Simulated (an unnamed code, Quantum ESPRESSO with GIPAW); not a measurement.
## 15N and 71Ga NMR of GaN, calculated

The task is to compute the NMR parameters of GaN site by site.

Program: Quantum ESPRESSO with GIPAW 8.0dev (patched build). Level of theory: DFT, PBE, plane-wave PAW (pslibrary 1.0.0 recipes), scalar-relativistic, GIPAW; a patched development version of the program. Results are calculated unless marked as measured.

The database entry behind the starting cell differs from later determinations by our own check (about 0.3 % short, ideal inner coordinate), so it need not match the best structure at ambient conditions.

## Step 1: The starting structure

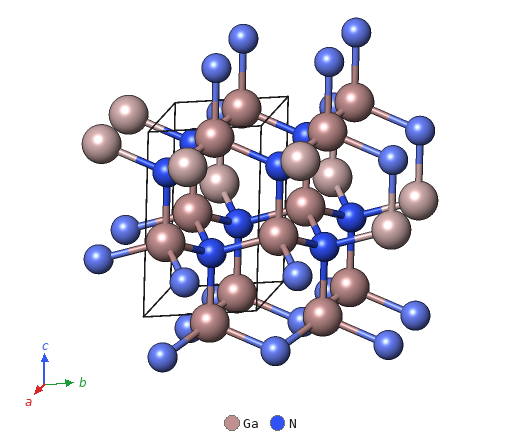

Start, viewed slightly off an axis; gallium pink, nitrogen blue. 2×2×1 cells are drawn. Some periodic images of atoms are drawn too.

The cell is an entry of the Crystallography Open Database; it need not be the form that is stable at ambient conditions.

This structure had its atoms relaxed beforehand (DFT, PBE, plane-wave PAW, default files (PAW set soft_2), scalar-relativistic, the unnamed code), starting from the database entry, since shieldings follow bond lengths closely.

## Step 2: Ground state

GIPAW is a response on top of the ground state, so the wavefunctions come first. Their errors pass straight into the induced current, hence the tight threshold. No empty states are asked for: the response is solved without them. The mesh has a spacing of 0.23 Å⁻¹ at most. The PAW files were made with ld1.x from the pslibrary 1.0.0 recipes, with GIPAW reconstruction switched on.

scf.in

```
&control
  calculation = 'scf'
  prefix = 'x'
  outdir = './tmp/'
  pseudo_dir = './'
/
&system
  ibrav = 0
  nat = 4
  ntyp = 2
  ecutwfc = 70
  ecutrho = 420
  nbnd = 18
/
&electrons
  conv_thr = 1.0d-10
  mixing_beta = 0.7
  electron_maxstep = 100
/
ATOMIC_SPECIES
  Ga 69.723 Ga.pbe-dn-kjpaw_psl.1.0.0-gipaw.UPF
  N 14.007 N.pbe-n-kjpaw_psl.1.0.0-gipaw.UPF
CELL_PARAMETERS angstrom
  3.18000000 0.00000000 0.00000000
  -1.59000000 2.75396078 0.00000000
  0.00000000 0.00000000 5.16600000
ATOMIC_POSITIONS crystal
  Ga 0.66666667 0.33333333 0.49896665
  Ga 0.33333333 0.66666667 -0.00103335
  N 0.66666667 0.33333333 0.87603335
  N 0.33333333 0.66666667 0.37603335
K_POINTS automatic
  10 10 6 0 0 0
```

Command:

```console
mpirun -np 4 pw.x -nk 4 -in scf.in > scf.out
```

What it wrote:

```text
[...]
as large as its charge; the limit is 4.5
     Functions over the limit replaced by smooth ones with the moment of the charge, as mend_augmentation asks: 1
     This moves results (see INPUT_PW). Waves and levels in the save fit builds from 8.0dev_s219 on
     using ibrav=0 with symmetry is DISCOURAGED, use correct ibrav instead

     bravais-lattice index     =            0
     lattice parameter (alat)  =       6.0093  a.u.
     unit-cell volume          =     305.3064 (a.u.)^3
     number of atoms/cell      =            4
     number of atomic types    =            2
     number of electrons       =        36.00
     number of Kohn-Sham states=           18
     kinetic-energy cutoff     =      70.0000  Ry
     charge density cutoff     =     420.0000  Ry
     scf convergence threshold =      1.0E-10
     mixing beta               =       0.7000
     number of iterations used =            8  plain     mixing
     Exchange-correlation= SLA-PW-PBX-PBC
                           (   1   4   3   4   0   0   0)
[...]
Ga               13.00    69.72300     Ga( 1.00)
     N                 5.00    14.00700     N ( 1.00)

     12 Sym. Ops. (no inversion) found ( 6 have fractional translation)
[...]
number of k points=    56
[...]
Dense  grid:    44457 G-vectors     FFT dimensions: (  40,  40,  64)

     Smooth grid:    24141 G-vectors     FFT dimensions: (  36,  36,  54)

     Initial potential from superposition of free atoms

     starting charge      35.9941, renormalised to      36.0000
     Starting wfcs are   26 randomized atomic wfcs

     Self-consistent Calculation

     iteration #  1     ecut=    70.00 Ry     beta= 0.70
     Davidson diagonalization with overlap
     ethr =  1.00E-02,  avg # of iterations =  1.3

     total energy              =    -611.63196981 Ry
     estimated scf accuracy    <       1.13347652 Ry

     iteration #  2     ecut=    70.00 Ry     beta= 0.70
     Davidson diagonalization with overlap
     ethr =  3.15E-03,  avg # of iterations =  6.0

     total energy              =    -612.12586816 Ry
     estimated scf accuracy    <       1.27671002 Ry

     iteration #  3     ecut=    70.00 Ry     beta= 0.70
     Davidson diagonalization with overlap
     ethr =  3.15E-03,  avg # of iterations =  2.2

     total energy              =    -612.35743076 Ry
     estimated scf accuracy    <       0.03228312 Ry

[...]
c_bands:  1 eigenvalues not converged
     c_bands:  1 eigenvalues not converged
     c_bands:  1 eigenvalues not converged
     c_bands:  2 eigenvalues not converged
     c_bands:  1 eigenvalues not converged
     c_bands: 23 eigenvalues not converged on the other pools
[...]
total energy              =    -612.42008538 Ry
[...]
iteration # 32     ecut=    70.00 Ry     beta= 0.70
     Davidson diagonalization with overlap
     ethr =  7.41E-12,  avg # of iterations =  9.5

     total energy              =    -612.42008538 Ry
     estimated scf accuracy    <          1.8E-09 Ry

     iteration # 33     ecut=    70.00 Ry     beta= 0.70
     Davidson diagonalization with overlap
     ethr =  4.98E-12,  avg # of iterations =  5.2

     End of self-consistent calculation
     [one-electron energies left out]

!    total energy              =    -612.42008538 Ry
     total all-electron energy =     -7995.347077 Ry
     estimated scf accuracy    <          1.4E-12 Ry

     The total energy is the sum of the following terms:
     one-electron contribution =    -179.75721219 Ry
     hartree contribution      =     129.82312888 Ry
     xc contribution           =     -88.52193913 Ry
     ewald contribution        =    -234.00384220 Ry
     one-center paw contrib.   =    -239.96022075 Ry

     convergence has been achieved in  33 iterations
[...]
JOB DONE.
```

Hardware: 4 MPI ranks of Arm Neoverse V1, shared host.

It converged in 33 cycles to an estimated accuracy of 1e-12 Ry, on 56 irreducible k-points.

## Step 3: Magnetic response

A uniform field breaks periodicity, so gipaw.x applies it as a wave of small q and takes the limit. It solves for the first-order states, builds the induced current and gets the field at each nucleus by Biot–Savart; the PAW spheres add what the smooth waves miss near the nuclei. pawproj makes the reconstruction use the PAW data sets' own projectors.

nmr.in

```
&inputgipaw
  job = 'nmr'
  prefix = 'x'
  tmp_dir = './tmp/'
  restart_mode = 'from_scratch'
  verbosity = 'low'
  q_gipaw = 0.01
  spline_ps = .true.
  conv_threshold = 1.0d-14
  use_nmr_macroscopic_shape = .false.
  pawproj(1) = .true.
  pawproj(2) = .true.
/
```

Command:

```console
mpirun -np 4 gipaw.x -in nmr.in > nmr.out
```

What it wrote:

```text
[banner, memory and clock lines left out]
[a note of our patched build left out]

     Parallelizing q-star over 1 images

     IMPORTANT: XC functional enforced from input :
     Exchange-correlation= PBE
                           (   1   4   3   4   0   0   0)
     Any further DFT definition will be discarded
     Please, verify this is what you really want

     In Ga.pbe-dn-kjpaw_psl.1.0.0-gipaw.UPF the largest augmentation function (projectors 3 and 5, L = 1) is 5.5 times
     as large as its charge; the limit is 4.5
     Functions over the limit replaced by smooth ones with the moment of the charge, as in the saved run: 1

[...]
WARNING: some symmetry operations do not permute x, y and z, so the susceptibility and the shape term are
     wrong: all shieldings move alike (in wurtzite BN nosym gave 13 and 6 ppm more at 3 and 6 points an axis).
     Run pw.x with nosym, and raise the mesh until the susceptibility stays

     alpha_pv=     32.1273 eV

     spline_ps is .false., expect some extrapolation errors

     q-space interpolation up to    84.00 Rydberg

     GIPAW job: nmr
     NMR macroscopic correction: no
[...]
Computing the magnetic susceptibility     isolve=0    ethr=  0.1000E-13
     Starting from scratch
     k-point #    1 of    56      pool #  1
[...]
End of magnetic susceptibility calculation

     f-sum rule (1st term):
           -20.7218          0.0000          0.0000
             0.0000        -20.7218          0.0000
             0.0000         -0.0000        -20.7136

     f-sum rule (2nd term):
            -0.5365          0.0000          0.0000
            -0.0000         -0.5365          0.0000
             0.0000         -0.0000         -0.5435

     f-sum rule (should be   -21.2527):
           -21.2583          0.0000          0.0000
             0.0000        -21.2583          0.0000
             0.0000         -0.0000        -21.2571

[... susceptibilities left out ...]
     Contributions to the NMR chemical shifts: -------------------------------

     Macroscopic shape contribution in ppm:                    0.00
             0.0000          0.0000          0.0000
             0.0000          0.0000          0.0000
             0.0000          0.0000          0.0000

     Core contribution in ppm:

     Atom  1  Ga  pos: (  0.500000  0.288675  0.810585)  core sigma:        2363.10
     Atom  2  Ga  pos: ( -0.000000  0.577350 -0.001679)  core sigma:        2363.10
     Atom  3  N   pos: (  0.500000  0.288675  1.423141)  core sigma:         235.78
     Atom  4  N   pos: ( -0.000000  0.577350  0.610877)  core sigma:         235.78

     Bare contribution in ppm:

     Atom  1  Ga  pos: (  0.500000  0.288675  0.810585)  bare sigma:        -250.99
[...]
Atom  2  Ga  pos: ( -0.000000  0.577350 -0.001679)  bare sigma:        -250.99
[...]
Atom  3  N   pos: (  0.500000  0.288675  1.423141)  bare sigma:           4.61
[...]
Atom  4  N   pos: ( -0.000000  0.577350  0.610877)  bare sigma:           4.61
[...]
Diamagnetic contribution in ppm:

     Atom  1  Ga  pos: (  0.500000  0.288675  0.810585)  dia sigma:         254.30
[...]
Atom  2  Ga  pos: ( -0.000000  0.577350 -0.001679)  dia sigma:         254.30
[...]
Atom  3  N   pos: (  0.500000  0.288675  1.423141)  dia sigma:           6.33
[...]
Atom  4  N   pos: ( -0.000000  0.577350  0.610877)  dia sigma:           6.33
[...]
Paramagnetic contribution in ppm:

     Atom  1  Ga  pos: (  0.500000  0.288675  0.810585)  para sigma:       -2185.08
[...]
Atom  2  Ga  pos: ( -0.000000  0.577350 -0.001679)  para sigma:       -2185.08
[...]
Atom  3  N   pos: (  0.500000  0.288675  1.423141)  para sigma:         -93.07
[...]
Atom  4  N   pos: ( -0.000000  0.577350  0.610877)  para sigma:         -93.07
[...]
Paramagnetic US occ-occ contribution in ppm:

     Atom  1  Ga  pos: (  0.500000  0.288675  0.810585)  para_oo sigma:          -5.56
[...]
Atom  2  Ga  pos: ( -0.000000  0.577350 -0.001679)  para_oo sigma:          -5.56
[...]
Atom  3  N   pos: (  0.500000  0.288675  1.423141)  para_oo sigma:           5.80
[...]
Atom  4  N   pos: ( -0.000000  0.577350  0.610877)  para_oo sigma:           5.80
[...]
Paramagnetic US L_R Q_R contribution in ppm:

     Atom  1  Ga  pos: (  0.500000  0.288675  0.810585)  para_lq sigma:        1178.71
[...]
Atom  2  Ga  pos: ( -0.000000  0.577350 -0.001679)  para_lq sigma:        1178.71
[...]
Atom  3  N   pos: (  0.500000  0.288675  1.423141)  para_lq sigma:         -43.05
[...]
Atom  4  N   pos: ( -0.000000  0.577350  0.610877)  para_lq sigma:         -43.05
[...]
Total NMR chemical shifts in ppm: ---------------------------------------
     (adopting the Simpson convention for anisotropy and asymmetry)-----------

     Atom  1  Ga  pos: (  0.500000  0.288675  0.810585)  Total sigma:        1354.48
          1368.0201         -0.0000          0.0000
            -0.0000       1368.0201         -0.0000
             0.0000         -0.0000       1327.3939

     Ga      1    anisotropy:    -40.63    eta:    0.0000
[...]
Atom  2  Ga  pos: ( -0.000000  0.577350 -0.001679)  Total sigma:        1354.48
[... its tensor is left out ...]
     Atom  3  N   pos: (  0.500000  0.288675  1.423141)  Total sigma:         116.40
           112.8793          0.0000          0.0000
             0.0000        112.8793         -0.0000
             0.0000         -0.0000        123.4290

     N       3    anisotropy:     10.55    eta:    0.0000
[...]
Atom  4  N   pos: ( -0.000000  0.577350  0.610877)  Total sigma:         116.40
[... its tensor is left out ...]
```

The f-sum rule is met to 0.0056 of 21.3 (0.03 %). Converged shieldings require that this miss be small, but a small miss does not prove them. gipaw.x warns that with these symmetry operations the susceptibility and the shape term are unreliable; the other terms are not touched. This build smooths some augmentation functions of the files as it reads them, which, it says, moves results; by how much was not measured here.

From the symmetric part of each tensor, with principal values σ11 ≤ σ22 ≤ σ33: σ_iso is their mean, the span is σ33 − σ11 and the skew 3(σ_iso − σ22)/span. (gipaw.x prints an anisotropy in another convention.)

```tsv
site	atom no.	atoms in cell	σ_iso (ppm)	span (ppm)	skew
Ga	1	2	1354	41	-1.00
N	3	2	116.4	10.5	1.00
```

The macroscopic shape term is switched off. For a spherical sample the valence susceptibility of this run would add about -7 ppm to every site, a rough estimate, since the susceptibility converges slowly and lacks part of the PAW terms, above all in hexagonal and trigonal cells. Differences within the crystal don't depend on it, but shieldings of different compounds can't be compared to better than a few ppm without it.

An axis of order three or more runs through Ga and N, so two principal values coincide and the skew is ±1. In this run the largest span is that of Ga (site symmetry 3m), with principal values 1327, 1368 and 1368 ppm.

How the isotropic values are made up (ppm). The core part is that of the free atom's core; bare is the current of the smooth valence states; the last two are what the PAW spheres add to the diamagnetic and the paramagnetic current:

```tsv
site	core	bare	reconstruction, dia	reconstruction, para
Ga	2363.1	-251.0	254.3	-1011.9
N	235.8	4.6	6.3	-130.3
```

## Step 4: Field gradients

14N and 71Ga have a quadrupole moment, which couples to the field gradient and broadens the lines. The gradient is a property of the ground-state density and needs no response; it is taken from a second code that counts the whole PAW charge. C_Q = eQV_zz/h, with Q = 0.02044 barn for 14N, 0.107 barn for 71Ga.

This step: DFT, PBE, plane-wave PAW, default files (PAW set soft_2), scalar-relativistic, field gradients (unnamed code), on the same atoms.

input.yaml

```yaml
crystal:
  lattice:
    - [3.18, 0.0, 0.0]
    - [-1.59, 2.753960784, 0.0]
    - [0.0, 0.0, 5.166]
  atoms:
    - { symbol: Ga, position: [0.6666666667, 0.3333333333, 0.498966647] }
    - { symbol: Ga, position: [0.3333333333, 0.6666666667, -0.001033353] }
    - { symbol: "N", position: [0.6666666667, 0.3333333333, 0.876033353] }
    - { symbol: "N", position: [0.3333333333, 0.6666666667, 0.376033353] }
kpoints:
  mp_grid: { grid: [10, 10, 6] }
scf:
  occupations: { method: fixed }
hamiltonian:
  xc: pbe
output:
  forces: false
  stress: false
  efg: { quadrupole_moments_barn: { Ga: 0.107, "N": 0.02044 } }
```

Command:

```console
dft run input.yaml --threads 4 --pin off --max-ram 8192MiB --backend cpu --events-out ev --progress --plain --runs-dir out
```

What it wrote:

```text
[... set-up, SCF cycles and energies left out ...]
--- PAW observables at the nuclei: V_zz in 10²¹ V/m², potentials from the cell's mean, atoms counted from 1 ---
  atom   1  Ga V_zz =    +0.416129   η = 0.0000   by run symmetry: allowed   C_q = +1.0766 MHz
  atom   2  Ga V_zz =    +0.416129   η = 0.0000   by run symmetry: allowed   C_q = +1.0766 MHz
  atom   3  N  V_zz =    +0.024058   η = 0.0000   by run symmetry: allowed   C_q = +0.0119 MHz
  atom   4  N  V_zz =    +0.024058   η = 0.0000   by run symmetry: allowed   C_q = +0.0119 MHz
[the lines on potentials at the nuclei are left out]
```

The job ended after 1.4 s (4 threads; peak memory 0.38 GiB; 4.6 s of CPU time).

The same from gipaw.x, job efg, which warns that it leaves out the neighbours' augmentation charge. V_zz in 10²¹ V/m²:

```tsv
site	unnamed code	gipaw.x	η_Q, first	η_Q, second
Ga	0.416	0.411	0.00	0.00
N	0.024	0.073	0.00	0.00
```

Among gradients over 0.05 the ratio is farthest from one on N, by 202 %; the first column is used below.

Among nuclei of half-integer spin the second-order effect is largest for 71Ga on Ga (spin 3/2, C_Q 1.08 MHz): at 9.4 T it moves the centre of gravity of the MAS line by -1.9 ppm from δ_iso, and by a quarter of that at twice the field, by δ_Q = −(3/40)(C_Q/ν0)²(1 + η²/3)[I(I+1) − 3/4]/[I²(2I−1)²] × 10⁶ ppm with ν0 = 122.4 MHz.

## Step 5: Sites, surroundings and shifts

Covalently bonded atoms count as neighbours within 1.18 times the sum of their radii. Otherwise a cation's neighbours lie within 1.2 times its shortest bond (1.3 for large cations, each anion's radius taken off where they differ), and an anion's are the cations that count it.

```tsv
site	atom no.	atoms in cell	surroundings	bonds (Å)	σ_iso (ppm)	C_Q (MHz)	η_Q
Ga	1	2	GaN4	1.94 to 1.95	1354	1.08	0.00
N	3	2	bound to Ga4	1.94 to 1.95	116.4	0.01	0.00
```

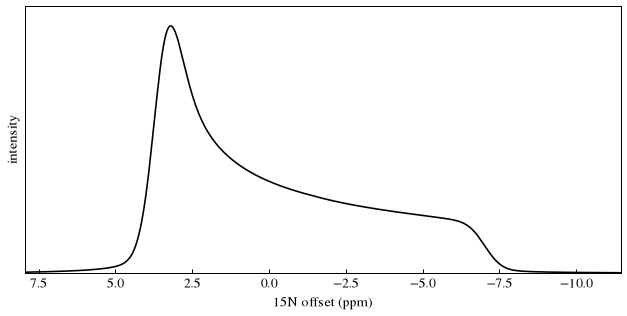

Simulated spectrum: 15N static powder, 20 T (86.3 MHz), lines broadened by 1 ppm; the axis counts ppm from the isotropic position of N, as −Δσ; rigid lattice, with dipolar and J couplings left out. Most prominent maxima (ppm: height): 3.2: 1.00.

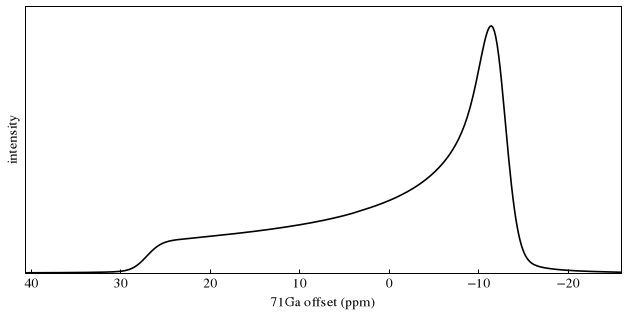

Simulated spectrum: 71Ga static powder, 16.4 T (213.5 MHz), central transition to second order, lines broadened by 3 ppm; the axis counts ppm from the isotropic position of Ga, as −Δσ; rigid lattice, with dipolar and J couplings and satellite transitions left out. Most prominent maxima (ppm: height): -11.5: 1.00.

## Step 6: What the settings change

Each row names what was changed: the structure as given shows what the relaxation did; another functional shows how far the paramagnetic term hangs on the exchange-correlation form; another cutoff tests the basis; another mesh tests the sampling of the zone.

Changes of σ_iso (ppm) against the run above (PBE, cutoffs 70 and 420 Ry, mesh 10×10×6). A run is marked as doubtful where the f-sum miss passes 0.015 electrons, or that much for each three atoms in larger cells (with Tl, Pb, Hg, Bi or Sn a third of that, or a mesh spacing over 0.26 Å⁻¹), or where the susceptibility is unphysically large.

```tsv
run	f-sum miss	Ga	N
structure as given	0.0057	-0.3	-0.0
LDA	0.0058	-49.1	-12.1
cutoffs 50 and 340 Ry (coarse on purpose)	0.0052	+2.7	+0.1
mesh 6×6×4 (marked)	0.13	-11.7	-44.2
```

The largest move is -49.1 ppm, on Ga, from LDA.

## Step 7: What came out

```yaml
15n_shielding_without_shape_term: 116.4 ppm
14n_size_of_c_q: 0.01 MHz
71ga_shielding_without_shape_term: 1354 ppm
71ga_size_of_c_q: 1.08 MHz
```

What this shows: 15N has one site (bound to Ga4), with isotropic shielding 116.4 ppm (shape term left out). A shift needs a reference, δ = σ_ref − σ, fixed on measured compounds; for 15N of this kind at this level too few were at hand, or they scattered too widely about a line, so none is given. A finer mesh and a higher cutoff were not carried through on these files. The run with cutoffs 50 and 340 Ry is off by 0.10 ppm on N, and by 2.8 ppm at most. The largest change with the functional is 49.1 ppm in absolute shielding; part of that drops out once each functional has its own reference line. This build of gipaw.x prints that it is not audited and that its numbers are no references by themselves. It also reports spline_ps as false although the input sets it; why was not traced. pw.x warned of eigenvalues not converged in some cycles of 3 ground-state runs, which then met the threshold.

[Banner, clock, file and message-heading lines were taken out of the pw.x and gipaw.x logs.]

[Logs are printed without paths, hosts, clocks, repeated set-up lines and the standing remarks that a program may print on its own settings, such as how far it seeks lower states.]

[Hosts, paths, dates, database ids (printed as entryN), source tags and the programs' standing remarks are cut or masked in the printed files.]

[Where no reference line passes its bar on scatter, no shift is given, so a measured shift of this compound may stand uncompared.]
